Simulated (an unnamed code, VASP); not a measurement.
# EuO in two plane-wave programs

Aim: how closely do two programs agree when they are given the same cell, functional and k mesh? The cell comes out of the VASP series on this material, whose earlier steps may have relaxed, scaled or displaced it; both programs get it as it stands.

Method: plane waves, with VASP 6.6.1 beside it; relaxation of cell and atoms at PBEsol and relaxation of cell and atoms at LDA, DFT+U, in the unnamed code.

### Step 1. Set-up

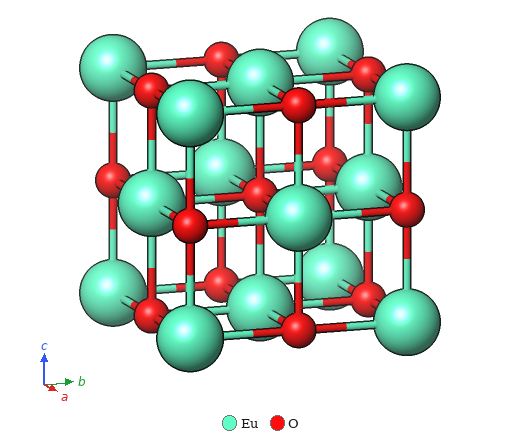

Start, viewed slightly off an axis; europium green, oxygen red. This picture shows the conventional cell, with its axes. Some periodic images of atoms are drawn too.

### Step 2. VASP: relaxation of cell and atoms, PBEsol

The relaxed volume is the usual yardstick between codes: its relative difference is about their pressure difference at one cell divided by the bulk modulus.

Lines of VASP's logs that name or quote its potential files are left out.

INCAR

```
SYSTEM = EuO
PREC = Accurate
ENCUT = 520
EDIFF = 1E-06
NELM = 150
ISMEAR = 0
SIGMA = 0.05
LREAL = .FALSE.
ALGO = Normal
GGA = PS
NBANDS = 23
ISPIN = 2
MAGMOM = 7 0
LASPH = .TRUE.
LMAXMIX = 6
AMIX = 0.2
BMIX = 1E-04
AMIX_MAG = 0.8
BMIX_MAG = 1E-04
LORBIT = 11
LWAVE = .FALSE.
LCHARG = .FALSE.
KPAR = 4
IBRION = 2
NSW = 50
ISIF = 3
EDIFFG = -0.006
```

POSCAR

```
EuO
1.0
    0.0000000000      2.4813202220      2.4813202220
    2.4813202220      0.0000000000      2.4813202220
    2.4813202220      2.4813202220      0.0000000000
Eu O
1 1
Direct
    0.0000000000      0.0000000000      0.0000000000
    0.5000000000      0.5000000000      0.5000000000
```

KPOINTS

```
Automatic mesh
0
Gamma
12 12 12
0 0 0
```

Potentials, in the order of the species: Eu and O (PBE family, release 64).

Launch:

```console
$ mpirun -np 4 vasp_std
```

Numbers of over 12 decimals in the logs are rounded to 6 here.

What it wrote:

```text
[banner, memory and clock lines left out]
running    4 mpi-ranks, on    1 nodes
 distrk:  each k-point on    1 cores,    4 groups
 distr:  one band on    1 cores,    1 groups

 POSCAR found type information on POSCAR EuO
 POSCAR found :  2 types and       2 ions
|                                                                             |
|               ----> ADVICE to this user running VASP <----                  |
|                                                                             |
|     You enforced a specific xc type in the INCAR file but a different       |
|     [... a line on the potential file left out ...]
|     I HOPE YOU KNOW WHAT YOU ARE DOING!                                     |
|                                                                             |

 LDA part: xc-table for (Slater+PW92), standard interpolation
 POSCAR, INCAR and KPOINTS ok, starting setup
 FFT: planning ... GRIDC
 FFT: planning ... GRID_SOFT
 FFT: planning ... GRID
 WAVECAR not read
 entering main loop
       N       E                     dE             d eps       ncg     rms          rms(c)
DAV:   1     0.137409686228E+03    0.13741E+03   -0.87941E+03  9400   0.477E+03
DAV:   2    -0.517411502161E+01   -0.14258E+03   -0.12386E+03  9265   0.411E+02
DAV:   3    -0.195161645560E+02   -0.14342E+02   -0.13982E+02  8894   0.103E+02
DAV:   4    -0.216586680058E+02   -0.21425E+01   -0.21101E+01 12688   0.230E+01
DAV:   5    -0.217055790180E+02   -0.46911E-01   -0.46885E-01  9628   0.529E+00    0.332E+01
DAV:   6    -0.229379982037E+02   -0.12324E+01   -0.53598E+00 10687   0.402E+01    0.263E+01
DAV:   7    -0.228491694483E+02    0.88829E-01   -0.99717E-01  9945   0.141E+01    0.199E+01
DAV:   8    -0.228119768848E+02    0.37193E-01   -0.21668E-01 10930   0.651E+00    0.146E+01
DAV:   9    -0.227976648706E+02    0.14312E-01   -0.10266E-01 11026   0.686E+00    0.494E+00
DAV:  10    -0.227881813290E+02    0.94835E-02   -0.59237E-02 10447   0.500E+00    0.598E-01
DAV:  11    -0.227887778652E+02   -0.59654E-03   -0.59403E-03 10252   0.740E-01    0.434E-01
DAV:  12    -0.227887187781E+02    0.59087E-04   -0.30188E-04 12331   0.129E-01    0.460E-01
DAV:  13    -0.227887114541E+02    0.73240E-05   -0.77770E-06 10540   0.229E-02    0.431E-01
DAV:  14    -0.227884596351E+02    0.25182E-03   -0.61868E-04  9522   0.362E-01    0.322E-01
DAV:  15    -0.227884572896E+02    0.23454E-05   -0.21763E-05 10907   0.742E-02    0.273E-01
DAV:  16    -0.227884581026E+02   -0.81297E-06   -0.42997E-06  9827   0.175E-02
   1 F= -.22788458E+02 E0= -.22787511E+02  d E =-.227885E+02  mag=     6.8857
[... from here on, the cycles between the ionic steps are left out ...]
   2 F= -.22788243E+02 E0= -.22787290E+02  d E =0.214827E-03  mag=     6.8856
   3 F= -.22788422E+02 E0= -.22787473E+02  d E =0.361618E-04  mag=     6.8854
   4 F= -.22788442E+02 E0= -.22787494E+02  d E =0.163839E-04  mag=     6.8854
   5 F= -.22788456E+02 E0= -.22787508E+02  d E =0.252629E-05  mag=     6.8854
   6 F= -.22788457E+02 E0= -.22787510E+02  d E =0.150243E-05  mag=     6.8854
   7 F= -.22788457E+02 E0= -.22787510E+02  d E =0.101374E-05  mag=     6.8854
   8 F= -.22788457E+02 E0= -.22787510E+02  d E =0.900015E-06  mag=     6.8854
   9 F= -.22788457E+02 E0= -.22787511E+02  d E =0.653125E-06  mag=     6.8854
  10 F= -.22788458E+02 E0= -.22787511E+02  d E =0.486516E-06  mag=     6.8854
  11 F= -.22788458E+02 E0= -.22787511E+02  d E =0.365408E-06  mag=     6.8854
  12 F= -.22788458E+02 E0= -.22787511E+02  d E =0.277920E-06  mag=     6.8854
 curvature:  -0.00 expect dE=-0.129E-07 dE for cont linesearch -0.129E-07
 ZBRENT: bisectioning
 opt :   0.0002  next Energy=   -22.788458 (dE= 0.271E-06)
 bond charge predicted
       N       E                     dE             d eps       ncg     rms          rms(c)
DAV:   1    -0.227884578538E+02   -0.67231E-07   -0.19657E-07  3452   0.635E-03    0.404E-03
DAV:   2    -0.227884578890E+02   -0.35226E-07   -0.17951E-07  3480   0.615E-03
  13 F= -.22788458E+02 E0= -.22787511E+02  d E =0.213626E-06  mag=     6.8854
 curvature:  -0.00 expect dE=-0.624E-08 dE for cont linesearch -0.624E-08
 trial: gam= 0.00000 g(F)=  0.938E-63 g(S)=  0.996E-05 ort =-0.438E-04 (trialstep = 0.800E+00)
 search vector abs. value=  0.996E-05
 reached required accuracy - stopping structural energy minimisation
```

From OUTCAR (step 2):

```text
ion  position               nearest neighbor table
   1  0.000  0.000  0.000-   2 2.48   2 2.48   2 2.48   2 2.48   2 2.48   2 2.48
   2  0.500  0.500  0.500-   1 2.48   1 2.48   1 2.48   1 2.48   1 2.48   1 2.48

  LATTYP: Found a face centered cubic cell.
 ALAT       =     4.9626404440

 Subroutine GETGRP returns: Found 48 space group operations
 (whereof 48 operations were pure point group operations)

The static configuration has the point symmetry O_h .

 Found     72 irreducible k-points:

   k-points           NKPTS =     72   k-points in BZ     NKDIM =     72   number of bands    NBANDS=     23

   dimension x,y,z NGX =    28 NGY =   28 NGZ =   28
   dimension x,y,z NGXF=    56 NGYF=   56 NGZF=   56

   ENCUT  =  520.0 eV  38.22 Ry    6.18 a.u.   6.52  6.52  6.52*2*pi/ulx,y,z

   NELECT =      23.0000    total number of electrons

 k-points in reciprocal lattice and weights: Automatic mesh
   0.00000000  0.00000000  0.00000000       0.001
   0.08333333  0.00000000  0.00000000       0.005
   0.16666667  0.00000000  0.00000000       0.005
   0.25000000  0.00000000  0.00000000       0.005
   0.33333333  0.00000000  0.00000000       0.005
   0.41666667  0.00000000  0.00000000       0.005
   0.50000000  0.00000000  0.00000000       0.002
   0.08333333  0.08333333  0.00000000       0.003
   0.16666667  0.08333333  0.00000000       0.014
[...]
-0.33333333  0.50000000  0.16666667       0.007
  -0.25000000  0.50000000  0.25000000       0.003

 average (electrostatic) potential at core
       1 -37.5539       2 -71.0275

 E-fermi :   5.1874

 spin component 1
 k-point     1 :       0.0000    0.0000    0.0000
  band No.  band energies     occupation
    ...
      8       1.0258      1.00000
      9       4.4329      1.00000
     10       4.9412      1.00000
     11       4.9412      1.00000
     12       4.9412      1.00000
     13       5.2763      0.00599
     14       5.3173      0.00012
     15       5.3173      0.00012
     16       5.3173      0.00012
     17       6.7521      0.00000
    ...

 k-point     2 :       0.0833    0.0000    0.0000
  band No.  band energies     occupation
    ...
      9       4.4178      1.00000
     10       4.9031      1.00000
     11       4.9031      1.00000
     12       4.9419      1.00000
     13       5.1841      0.53713
     14       5.2520      0.03389
     15       5.2520      0.03389
     16       5.7130      0.00000
     17       6.8052      0.00000
     18       6.9502      0.00000
    ...

 k-point     3 :       0.1667    0.0000    0.0000
  band No.  band energies     occupation
    ...
     11       4.8219      1.00000
     12       4.9438      1.00000
     13       5.0553      0.99991
     14       5.1230      0.96575
     15       5.1230      0.96575
     16       6.6521      0.00000
     17       6.9369      0.00000
     18       7.4758      0.00000
     19       7.4758      0.00000
     20      10.2059      0.00000
    ...

 k-point     4 :       0.2500    0.0000    0.0000
  band No.  band energies     occupation
    ...
     11       4.7428      1.00000
     12       4.9464      1.00000
     13       4.9635      1.00000
     14       5.0106      1.00000
     15       5.0106      1.00000
     16       7.1221      0.00000
     17       7.8727      0.00000
     18       8.2106      0.00000
     19       8.2106      0.00000
     20      11.1608      0.00000
    ...

 k-point     5 :       0.3333    0.0000    0.0000
  band No.  band energies     occupation
    ...
     11       4.6843      1.00000
     12       4.9184      1.00000
     13       4.9367      1.00000
     14       4.9367      1.00000
     15       4.9490      1.00000
     16       7.3499      0.00000
     17       9.0129      0.00000
     18       9.0129      0.00000
     19       9.1399      0.00000
     20      12.2090      0.00000
    ...

 k-point     6 :       0.4167    0.0000    0.0000
  band No.  band energies     occupation
    ...
     11       4.6499      1.00000
     12       4.8971      1.00000
     13       4.8971      1.00000
     14       4.9050      1.00000
     15       4.9509      1.00000
     16       7.5669      0.00000
     17       9.6688      0.00000
     18       9.6688      0.00000
     19      10.1710      0.00000
     20      13.1935      0.00000
    ...

  Total       -0.0117300     -0.0117300     -0.0117300      0.0000000      0.0000000      0.0000000
  in kB       -0.6150782     -0.6150782     -0.6150782      0.0000000      0.0000000      0.0000000
  external PRESSURE =      -0.6150782 kB  Pullay stress =       0.0000000 kB

  energy-cutoff  :      520.00
  volume of cell :       30.55
      direct lattice vectors                 reciprocal lattice vectors
     0.000000000  2.481320717  2.481320717    -0.201505592  0.201505592  0.201505592
     2.481320717 -0.000000000  2.481320717     0.201505592 -0.201505592  0.201505592
     2.481320717  2.481320717 -0.000000000     0.201505592  0.201505592 -0.201505592

 POSITION                                       TOTAL-FORCE (eV/Angst)
 -----------------------------------------------------------------------------------
      0.00000      0.00000      0.00000         0.000000      0.000000      0.000000
      2.48132      2.48132      2.48132         0.000000      0.000000     -0.000000
 -----------------------------------------------------------------------------------
    total drift:                                0.000000      0.000000      0.000000

  FREE ENERGIE OF THE ION-ELECTRON SYSTEM (eV)
  ---------------------------------------------------
  free  energy   TOTEN  =       -22.7884578890 eV

  energy  without entropy=      -22.7865640320  energy(sigma->0) =      -22.78751096

 reached required accuracy - stopping structural energy minimisation

 total charge
# of ion       s       p       d       f       tot
--------------------------------------------------
    1        2.031   5.742   0.489   6.561  14.824
    2        1.553   3.409   0.000   0.000   4.961
--------------------------------------------------
tot          3.584   9.151   0.489   6.561  19.785

 magnetization (x)
# of ion       s       p       d       f       tot
--------------------------------------------------
    1       -0.009  -0.090   0.153   6.490   6.543
    2       -0.005  -0.094   0.000   0.000  -0.099
--------------------------------------------------
tot         -0.015  -0.184   0.153   6.490   6.444

[... 6 further parts left out ...]
```

CONTCAR:

```
EuO
   1.00000000000000
     0.0000000000000000    2.4813207167621329    2.4813207167621329
     2.4813207167621329   -0.0000000000000000    2.4813207167621329
     2.4813207167621329    2.4813207167621329   -0.0000000000000000
  Eu              O
     1     1
Direct
     0.0000000000000000    0.0000000000000000    0.0000000000000000
     0.5000000000000000    0.5000000000000000    0.5000000000000000
```

(Part 1 of 2 ends here.)

[Lines on the potential files, build, host, timing and source positions are cut from VASP's logs without a mark.]

[Logs are printed without paths, hosts, clocks, repeated set-up lines and the standing remarks that a program may print on its own settings, such as how far it seeks lower states.]

[Hosts, paths, dates, database ids (printed as entryN), source tags and the programs' standing remarks are cut or masked in the printed files.]
